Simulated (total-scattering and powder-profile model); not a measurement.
# Ripples and resolution in the pair distribution function of Sr₄Cl₆O

Sr₄Cl₆O, hexagonal, space group P6₃mc (No. 186), a = 9.451 Å and c = 7.204 Å. G(r) was computed from the structure for neutrons, with the data cut at Q = 12 and 25 Å⁻¹.

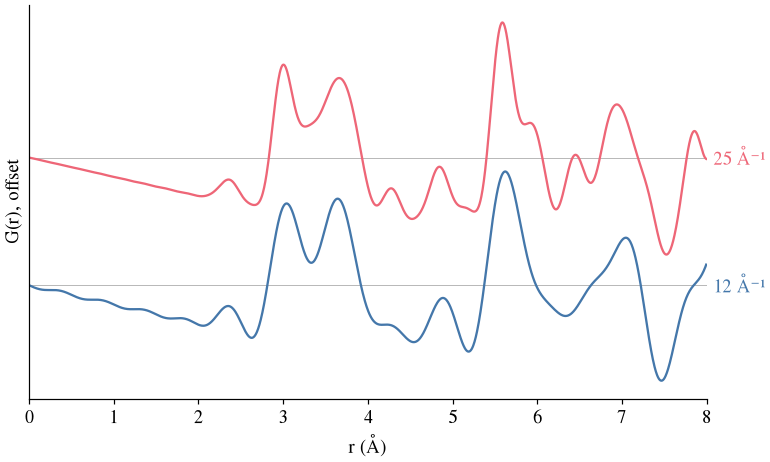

Two distances can be told apart only if they differ by about π/Q_max, which is 0.26 Å at 12 Å⁻¹ and 0.13 Å at 25 Å⁻¹. Thermal motion sets another limit: the pairs at the first distance alone give a peak about 0.29 Å wide, however far the data go. The cut also leaves ripples around every peak, with a period of about 2π/Q_max, 0.52 Å in the lowest curve. They are no distances, though they look like small peaks.
